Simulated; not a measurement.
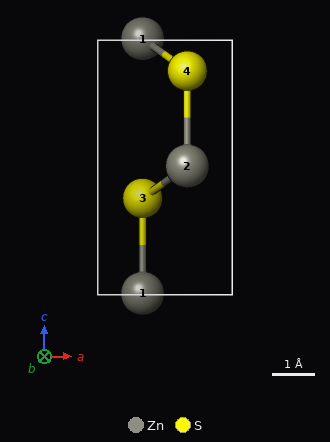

Figure 1. The structure as given in the input (ball-and-stick view of the cell of the calculation, along the b axis; atoms are numbered from 1 in the order of the input).

## Phonon calculation, with input and output: ZnS

- system: ZnS (P6₃mc, 4 atoms in the cell)
- method: DFT, r2SCAN, PAW with the program's default frozen-core files, scalar-relativistic; harmonic phonons by finite displacements, no spin polarisation

The structure derives from an entry of the Crystallography Open Database. It belongs to a series of runs on one base structure; here: zone-centre phonons by PAW under 4 GPa. Figures and captions count atoms from 1; the log counts them from 0 in places.

### The input
```yaml
crystal:
  lattice:
    - [3.7462052654, 0.0, 0.0]
    - [-1.8731026327, 3.24430892763, 0.0]
    - [0.0, 0.0, 6.15618581143]
  atoms:
    - { symbol: Zn, position: [0.333333333333, 0.666666666667, 0.005680656259] }
    - { symbol: Zn, position: [0.666666666667, 0.333333333333, 0.505680656259] }
    - { symbol: S, position: [0.333333333333, 0.666666666667, 0.379319343741] }
    - { symbol: S, position: [0.666666666667, 0.333333333333, 0.879319343741] }
kpoints:
  mp_grid: { grid: [6, 6, 4] }
scf:
  occupations: { method: fixed }
hamiltonian:
  xc: r2scan
  pseudopotentials: { kind: paw }
phonons:
  supercell: [1, 1, 1]
```

Launch command:
```bash
dft run input.yaml --threads 1 --pin off --max-ram 3072MiB --backend cpu --events-out ev --progress --plain --runs-dir out
```

### Log
```
Engine: dft, x86_64-unknown-linux-gnu
Pseudopotentials: kind: paw
Pseudopotential: Zn, paw, valence charge 12, recommended cutoff 500 eV (meta_gga), Zn.paw
Pseudopotential: S, paw, valence charge 6, recommended cutoff 500 eV (meta_gga), S.paw
Functional definition: r2SCAN
  parameter k0 = 0.174
  parameter k1 = 0.065
  parameter a1 = 4.9479
  exchange = r2scan_x(k0 = k0, k1 = k1, a1 = a1)
  correlation = r2scan_c
Crystal: 4 atoms, lattice volume = 74.821 Å³
Basis set: ecut = 500 eV, 1907 PW (Γ), exchange–correlation on 150×150×225 points (125 copies of the dense FFT grid, shifted against one another)
Bands: 22, of which v1, the nominal top of the filled ones, is band 18 counted from 1 (17 counted from 0)
Symmetry: 12 space group operations
k-points: 21 of 144 (time reversal used)
Non-local potential: Zn, projectors of the file, l = 0: 2, l = 1: 2, l = 2: 3, l = 3: 1
Non-local potential: S, projectors of the file, l = 0: 2, l = 1: 2, l = 2: 2
PAW form: soft (Blöchl's): semilocal exchange-correlation on the pseudo side does not see the compensation charge
PAW frozen core: Zn, regenerated for the run's functional (the file was generated under x = pbe(κ = 0.804, μ = 0.2195149727645171), c = pbe(β = 0.06672455060314922))
PAW frozen core: S, regenerated for the run's functional (the file was generated under x = pbe(κ = 0.804, μ = 0.2195149727645171), c = pbe(β = 0.06672455060314922))
PAW one-centre angular grid: Zn, 590 points (default); XC on 261 of its mesh's 2673 points in the sphere
PAW one-centre angular grid: S, 302 points (default); XC on 160 Gauss nodes
Initial density: superposition of atomic densities (neutral atoms: chi_scale 0, normalization atom), corrected by the library's trained network
Initial wavefunctions: pseudopotential atomic-orbital guess
Functional: x = r2scan, c = r2scan; τ floored in thin density (d = 2e-4 eV/Å³)
SCF iter   1: F=—  HF=-8466.844319 eV  |F-HF|=—  |Δ(HF+E_count)|=         —  Δρ=1.58e-2  dr2=9.26e-2  dr2_τ=1.60e-2  ethr=1.77e-3  ⟨swp⟩=5.0  Hψ=2068  notcnv=0  defer=38
preconditioner: auto → Resta (q_TF=auto, 2.415 Å⁻¹)  ε∞=5.9  [insulator: Δε(μ)=2.979 eV  Ē_g=11.675 eV  n_scr=22 (ndim 8)  ℏωp=25.8 eV  f_vac=0.031  ε∞_Penn≈5.9]
SCF iter   2: F=—  HF=-8466.849683 eV  |F-HF|=—  |Δ(HF+E_count)|=   5.36e-3  Δρ=2.46e-3  dr2=2.61e-3  dr2_τ=5.23e-4  ethr=2.57e-4  ⟨swp⟩=2.0  Hψ=1011  notcnv=0  defer=39
SCF iter   3: F=—  HF=-8466.846443 eV  |F-HF|=—  |Δ(HF+E_count)|=   3.24e-3  Δρ=3.34e-3  dr2=3.91e-3  dr2_τ=2.83e-5  ethr=7.24e-6  ⟨swp⟩=2.0  Hψ=843  notcnv=0  defer=40
SCF iter   4: F=—  HF=-8466.846139 eV  |F-HF|=—  |Δ(HF+E_count)|=   3.04e-4  Δρ=6.86e-4  dr2=1.87e-4  dr2_τ=6.72e-6  ethr=7.24e-6  ⟨swp⟩=3.0  Hψ=839  notcnv=0  defer=40
SCF iter   5: F=—  HF=-8466.846170 eV  |F-HF|=—  |Δ(HF+E_count)|=   3.10e-5  Δρ=1.62e-4  dr2=1.44e-5  dr2_τ=4.94e-7  ethr=5.21e-7  ⟨swp⟩=2.0  Hψ=838  notcnv=0  defer=1
SCF iter   6: F=—  HF=-8466.846175 eV  |F-HF|=—  |Δ(HF+E_count)|=   5.05e-6  Δρ=4.53e-5  dr2=9.51e-7  dr2_τ=4.69e-9  ethr=4.01e-8  ⟨swp⟩=2.0  Hψ=840  notcnv=0
SCF iter   7: F=—  HF=-8466.846179 eV  |F-HF|=—  |Δ(HF+E_count)|=   3.32e-6  Δρ=5.09e-6  dr2=1.78e-8  dr2_τ=3.82e-10  ethr=2.64e-9  ⟨swp⟩=3.0  Hψ=857  notcnv=0
SCF iter   8: F=—  HF=-8466.846179 eV  |F-HF|=—  |Δ(HF+E_count)|=   1.26e-8  Δρ=1.17e-6  dr2=1.15e-9  dr2_τ=3.98e-11  ethr=4.95e-11  ⟨swp⟩=3.0  Hψ=853  notcnv=0
SCF iter   9: F=-8466.846179 eV  HF=-8466.846179 eV  |F-HF|=2.36e-11  |Δ(HF+E_count)|=  8.91e-10  Δρ=2.13e-7  dr2=2.73e-11  dr2_τ=1.66e-12  ethr=1.00e-12  ⟨swp⟩=4.1  Hψ=2538  notcnv=0
SCF 1 converged in 9 iterations: F = -8466.846179 eV  dr2 = 2.73e-11
  greatest PAW one-centre occupation: 0.983 electrons in one spin orbital (limit 2), on the Zn atom at site 1 (counted from 0), in its partial waves of l = 2
Initial density: handed on by an earlier stage of this run
Initial wavefunctions: those handed on with the density
iter 1 solved again at ethr=1.00e-12 eV; its pass at ethr=3.10e-3 eV (dr2=2.69e-11 eV) is discarded
SCF iter   1: F=—  HF=-8466.846179 eV  |F-HF|=—  |Δ(HF+E_count)|=         —  Δρ=2.13e-7  dr2=2.73e-11  dr2_τ=1.66e-12  ethr=1.00e-12  ⟨swp⟩=2.6  Hψ=2107  notcnv=0
preconditioner: auto → Resta (q_TF=auto, 2.415 Å⁻¹)  ε∞=6.0  [insulator: Δε(μ)=2.993 eV  Ē_g=11.494 eV  n_scr=22 (ndim 8)  ℏωp=25.8 eV  f_vac=0.031  ε∞_Penn≈6.0]
SCF iter   2: F=-8466.846179 eV  HF=-8466.846179 eV  |F-HF|=9.09e-12  |Δ(HF+E_count)|=  2.00e-11  Δρ=1.33e-7  dr2=1.21e-11  dr2_τ=2.71e-13  ethr=1.00e-12  ⟨swp⟩=3.7  Hψ=1384  notcnv=0
SCF 2 converged in 2 iterations: F = -8466.846179 eV  dr2 = 1.21e-11
  greatest PAW one-centre occupation: 0.983 electrons in one spin orbital (limit 2), on the Zn atom at site 0 (counted from 0), in its partial waves of l = 2
Symmetry: 2 space group operations
k-points: 47 of 144 (time reversal used)
iter 1 solved again at ethr=1.81e-8 eV; its pass at ethr=3.10e-3 eV (dr2=6.50e-6 eV) is discarded
SCF iter   1: F=—  HF=-8466.846153 eV  |F-HF|=—  |Δ(HF+E_count)|=         —  Δρ=5.65e-5  dr2=3.51e-6  dr2_τ=2.21e-7  ethr=1.81e-8  ⟨swp⟩=3.0  Hψ=5457  notcnv=0  defer=67
preconditioner: auto → Resta (q_TF=auto, 2.415 Å⁻¹)  ε∞=6.0  [insulator: Δε(μ)=2.992 eV  Ē_g=11.494 eV  n_scr=22 (ndim 8)  ℏωp=25.8 eV  f_vac=0.031  ε∞_Penn≈6.0]
SCF iter   2: F=—  HF=-8466.846155 eV  |F-HF|=—  |Δ(HF+E_count)|=   1.67e-6  Δρ=3.22e-5  dr2=1.01e-6  dr2_τ=9.44e-9  ethr=9.76e-9  ⟨swp⟩=2.5  Hψ=1440  notcnv=0  defer=45
SCF iter   3: F=—  HF=-8466.846155 eV  |F-HF|=—  |Δ(HF+E_count)|=   1.42e-7  Δρ=1.08e-5  dr2=9.79e-8  dr2_τ=1.10e-9  ethr=2.82e-9  ⟨swp⟩=2.0  Hψ=1820  notcnv=0  defer=45
SCF iter   4: F=—  HF=-8466.846155 eV  |F-HF|=—  |Δ(HF+E_count)|=   1.36e-8  Δρ=5.96e-6  dr2=3.05e-8  dr2_τ=2.37e-10  ethr=2.72e-10  ⟨swp⟩=2.0  Hψ=1786  notcnv=0  defer=44
SCF iter   5: F=—  HF=-8466.846155 eV  |F-HF|=—  |Δ(HF+E_count)|=   2.81e-9  Δρ=1.39e-6  dr2=3.39e-9  dr2_τ=5.41e-11  ethr=8.47e-11  ⟨swp⟩=2.0  Hψ=1782  notcnv=0  defer=44
SCF iter   6: F=—  HF=-8466.846155 eV  |F-HF|=—  |Δ(HF+E_count)|=  6.73e-11  Δρ=4.52e-7  dr2=3.11e-10  dr2_τ=4.17e-12  ethr=9.43e-12  ⟨swp⟩=2.8  Hψ=1872  notcnv=0  defer=44
SCF iter   7: F=—  HF=-8466.846155 eV  |F-HF|=—  |Δ(HF+E_count)|=  5.09e-11  Δρ=1.39e-7  dr2=1.65e-11  dr2_τ=5.38e-13  ethr=1.00e-12  ⟨swp⟩=3.0  Hψ=1875  notcnv=0  defer=44
SCF iter   8: F=—  HF=-8466.846155 eV  |F-HF|=—  |Δ(HF+E_count)|=  5.46e-12  Δρ=1.51e-7  dr2=9.64e-12  dr2_τ=1.15e-13  ethr=1.00e-12  ⟨swp⟩=6.0  Hψ=5332  notcnv=0
SCF iter   9: F=-8466.846155 eV  HF=-8466.846155 eV  |F-HF|=1.82e-12  |Δ(HF+E_count)|=  5.46e-12  Δρ=2.05e-8  dr2=3.30e-13  dr2_τ=8.34e-15  ethr=1.00e-12  ⟨swp⟩=5.9  Hψ=4756  notcnv=0
SCF 3 converged in 9 iterations: F = -8466.846155 eV  dr2 = 3.30e-13
iter 1 solved again at ethr=1.06e-11 eV; its pass at ethr=3.10e-3 eV (dr2=3.82e-9 eV) is discarded
SCF iter   1: F=—  HF=-8466.846155 eV  |F-HF|=—  |Δ(HF+E_count)|=         —  Δρ=3.01e-6  dr2=2.62e-9  dr2_τ=7.27e-9  ethr=1.06e-11  ⟨swp⟩=3.4  Hψ=5232  notcnv=0  defer=59
SCF iter   2: F=—  HF=-8466.846155 eV  |F-HF|=—  |Δ(HF+E_count)|=   2.88e-9  Δρ=8.85e-7  dr2=1.51e-10  dr2_τ=9.10e-12  ethr=7.29e-12  ⟨swp⟩=2.0  Hψ=1827  notcnv=0  defer=59
SCF iter   3: F=—  HF=-8466.846155 eV  |F-HF|=—  |Δ(HF+E_count)|=  7.28e-12  Δρ=6.33e-7  dr2=1.11e-10  dr2_τ=1.97e-12  ethr=1.00e-12  ⟨swp⟩=2.0  Hψ=1617  notcnv=0  defer=59
SCF iter   4: F=—  HF=-8466.846155 eV  |F-HF|=—  |Δ(HF+E_count)|=  2.91e-11  Δρ=1.27e-7  dr2=8.55e-12  dr2_τ=1.80e-13  ethr=1.00e-12  ⟨swp⟩=2.4  Hψ=1533  notcnv=0  defer=59
SCF iter   5: F=-8466.846155 eV  HF=-8466.846155 eV  |F-HF|=0.00e0  |Δ(HF+E_count)|=  1.27e-11  Δρ=4.83e-8  dr2=1.72e-12  dr2_τ=7.87e-14  ethr=1.00e-12  ⟨swp⟩=5.2  Hψ=4636  notcnv=0
SCF 4 converged in 5 iterations: F = -8466.846155 eV  dr2 = 1.72e-12
iter 1 solved again at ethr=9.37e-9 eV; its pass at ethr=3.10e-3 eV (dr2=3.37e-6 eV) is discarded
SCF iter   1: F=—  HF=-8466.846150 eV  |F-HF|=—  |Δ(HF+E_count)|=         —  Δρ=5.87e-5  dr2=2.15e-6  dr2_τ=1.78e-7  ethr=9.37e-9  ⟨swp⟩=3.0  Hψ=5113  notcnv=0  defer=94
SCF iter   2: F=—  HF=-8466.846151 eV  |F-HF|=—  |Δ(HF+E_count)|=   7.49e-7  Δρ=3.06e-5  dr2=5.87e-7  dr2_τ=9.06e-9  ethr=5.98e-9  ⟨swp⟩=3.0  Hψ=1947  notcnv=0  defer=94
SCF iter   3: F=—  HF=-8466.846151 eV  |F-HF|=—  |Δ(HF+E_count)|=   2.88e-7  Δρ=1.77e-5  dr2=1.46e-7  dr2_τ=1.98e-9  ethr=1.63e-9  ⟨swp⟩=2.0  Hψ=1833  notcnv=0  defer=94
SCF iter   4: F=—  HF=-8466.846151 eV  |F-HF|=—  |Δ(HF+E_count)|=   5.20e-8  Δρ=4.46e-6  dr2=1.17e-8  dr2_τ=1.60e-10  ethr=4.07e-10  ⟨swp⟩=2.0  Hψ=1786  notcnv=0  defer=94
SCF iter   5: F=—  HF=-8466.846151 eV  |F-HF|=—  |Δ(HF+E_count)|=   8.72e-9  Δρ=7.03e-7  dr2=5.87e-10  dr2_τ=2.19e-11  ethr=3.25e-11  ⟨swp⟩=2.0  Hψ=1876  notcnv=0  defer=94
SCF iter   6: F=—  HF=-8466.846151 eV  |F-HF|=—  |Δ(HF+E_count)|=  2.46e-10  Δρ=3.19e-7  dr2=9.16e-11  dr2_τ=1.48e-12  ethr=1.63e-12  ⟨swp⟩=2.9  Hψ=1928  notcnv=0  defer=94
SCF iter   7: F=—  HF=-8466.846151 eV  |F-HF|=—  |Δ(HF+E_count)|=  4.73e-11  Δρ=8.89e-8  dr2=7.60e-12  dr2_τ=1.29e-13  ethr=1.00e-12  ⟨swp⟩=1.0  Hψ=1034  notcnv=0  defer=94
SCF iter   8: F=-8466.846151 eV  HF=-8466.846151 eV  |F-HF|=1.82e-12  |Δ(HF+E_count)|=  5.46e-12  Δρ=5.12e-8  dr2=1.14e-12  dr2_τ=1.62e-14  ethr=1.00e-12  ⟨swp⟩=5.1  Hψ=4588  notcnv=0
SCF 5 converged in 8 iterations: F = -8466.846151 eV  dr2 = 1.14e-12
iter 1 solved again at ethr=1.68e-12 eV; its pass at ethr=3.10e-3 eV (dr2=6.05e-10 eV) is discarded
SCF iter   1: F=—  HF=-8466.846151 eV  |F-HF|=—  |Δ(HF+E_count)|=         —  Δρ=1.19e-6  dr2=5.45e-10  dr2_τ=2.39e-9  ethr=1.68e-12  ⟨swp⟩=3.0  Hψ=5168  notcnv=0  defer=60
SCF iter   2: F=—  HF=-8466.846151 eV  |F-HF|=—  |Δ(HF+E_count)|=  6.82e-10  Δρ=6.50e-7  dr2=1.73e-10  dr2_τ=4.00e-12  ethr=1.51e-12  ⟨swp⟩=2.0  Hψ=1855  notcnv=0  defer=60
SCF iter   3: F=—  HF=-8466.846151 eV  |F-HF|=—  |Δ(HF+E_count)|=  9.46e-11  Δρ=2.82e-7  dr2=3.79e-11  dr2_τ=5.03e-13  ethr=1.00e-12  ⟨swp⟩=2.7  Hψ=1922  notcnv=0  defer=60
SCF iter   4: F=-8466.846151 eV  HF=-8466.846151 eV  |F-HF|=0.00e0  |Δ(HF+E_count)|=  1.64e-11  Δρ=7.36e-8  dr2=5.30e-12  dr2_τ=7.53e-14  ethr=1.00e-12  ⟨swp⟩=5.0  Hψ=5534  notcnv=0
SCF 6 converged in 4 iterations: F = -8466.846151 eV  dr2 = 5.30e-12
SCF converged after 2 iterations
Free energy (F): -8466.846179 eV
Harris-Foulkes:  -8466.846179 eV  (|F-HF|=9.09e-12)
Internal energy: -8466.846179 eV  (E = F + TS)
E sigma→0 (E₀):  -8466.846179 eV
Fermi energy:    6.250542 eV
--- Per-component energies (eV) ---
  E_band       = 13.736587
  E_kinetic    = 477.773437
  E_local      = -4029.348674  (includes V_loc(G=0)·N_el)
  E_nonlocal   = 1292.486114
  E_hartree    = 1693.319201
  E_xc         = -433.090511
  E_vxc        = -298.555121  (∫ρ·V_xc dr)
  E_paw        = -4918.727965  (= ΣΔE_a)
  E_vpaw       = -830.006117  (= ΣTr[D̂ρ^β])
  E_aug_tail   = -0.000068  (compensation charges beyond the density's cutoff)
  E_vtau       = 14.748534  (kinetic-family band-sum trace: ∫τ·v_τ [+ j·A + Jᵃ·Aᵃ] dr)
  E_ewald      = -2548.672940
  E_core_change = -0.584771  (= ΣΔE_core)
  E_smearing   = -0.000000  (= −TS)
  E_closure    = -0.000000  (closes the sum)
  Σ components = -8466.846179   (vs F -8466.846179, Δ=0.00e0)
--- Forces (eV/Å), atoms counted from 1 ---
  atom   1  Zn     0.00000000    -0.00000000    -0.00008675
  atom   2  Zn     0.00000000    -0.00000000    -0.00008675
  atom   3  S      0.00000000     0.00000000     0.00008679
  atom   4  S     -0.00000000     0.00000000     0.00008679
  max |Σ_I F_I| component: 6.25e-8 eV/Å
--- Band table (eV; the first three rows and the last of 21) ---
  k-point 0: bands = ["-7.8574", "-6.8063", "-0.4900", "-0.4686", "-0.4686", "-0.3692", "-0.3692", "0.0720", "0.0720", "0.1598", "0.1598", "0.2888", "0.4714", "5.2578", "5.2578", "6.1476", "6.2505", "6.2505", "9.2436", "9.9539", "12.9820", "12.9820"]
  k-point 1: bands = ["-7.7255", "-6.9874", "-0.4995", "-0.4582", "-0.4582", "-0.3883", "-0.3883", "-0.2567", "0.0880", "0.0880", "0.1503", "0.1503", "1.5720", "5.0436", "5.3924", "5.3924", "6.0928", "6.0928", "10.1198", "10.1202", "12.9517", "13.0740"]
  k-point 2: bands = ["-7.3804", "-7.3804", "-0.4737", "-0.4737", "-0.4276", "-0.4276", "-0.4276", "-0.4276", "0.1224", "0.1224", "0.1224", "0.1224", "3.2245", "3.2245", "5.7311", "5.7311", "5.7311", "5.7311", "10.4901", "10.4901", "13.4481", "13.4481"]
  k-point 20: bands = ["-6.5222", "-6.5222", "-0.3334", "-0.3334", "-0.2883", "-0.2883", "-0.0322", "-0.0322", "0.0708", "0.0708", "0.4926", "0.4926", "1.1910", "1.1910", "2.8902", "2.8902", "4.7266", "4.7266", "11.2684", "11.2684", "12.8969", "12.8969"]
--- Phonons: 4 displaced members + reference (amplitude 0.0025 Å, Σ member SCF iterations 26) ---
  symmetry images taken by strict's conditions (phonons.symmetry_images: auto; settled by no image being taken that strict refuses)
  ASR residual: 4.278e-4 → 0.000e0 eV/Å²; symmetrization residual: 7.527e-5 eV/Å²
  largest component of a force at the reference: 8.7e-5 eV/Å
  ASR residual per site (eV/Å²): 4.28e-4 4.28e-4 2.61e-4 2.61e-4
  Γ frequencies (cm⁻¹): 0.00 0.00 0.00 67.44 67.44 204.15 295.29 297.76 297.76 306.20 306.20 361.87
  density of states and harmonic sums: on the 19×19×10 q-mesh, interpolated from the force constants of a 1×1×1 supercell (no non-analytic term)
  largest difference from the sums on the solved wave vectors: F 3.86e-1 eV, S 6.44e-4 and C_V 2.58e-4 eV/K
  zero-point energy: 0.159402 eV/cell   skipped modes (ω ≤ 0): 3   left out of the sums: 6.93e-5 of the cell's modes: C_V's classical limit lies that fraction below 3 k_B per atom; for a crystal, a wire or a layer, F and S can be off by more, and a phonons.interpolated_qmesh denser along its periods is the remedy for the sampling
```

### Results in brief

```json
{"quantity": "outcome", "value": "converged"}
{"quantity": "space group (tolerance 0.01 Å)", "value": "P6₃mc (186)"}
{"quantity": "electrons treated", "value": "36"}
{"quantity": "free energy", "value": "−8466.8462 eV"}
{"quantity": "Fermi energy", "value": "6.251 eV"}
{"quantity": "gap on the k-point mesh", "value": "2.99 eV"}
{"quantity": "largest force (length of the vector)", "value": "under 0.001 eV/Å"}
{"quantity": "hardware", "value": "1 thread of Intel Xeon (Sapphire Rapids), 64 GiB of memory available, shared host"}
{"quantity": "wall time", "value": "52 s"}
{"quantity": "peak memory", "value": "0.72 GiB"}
```
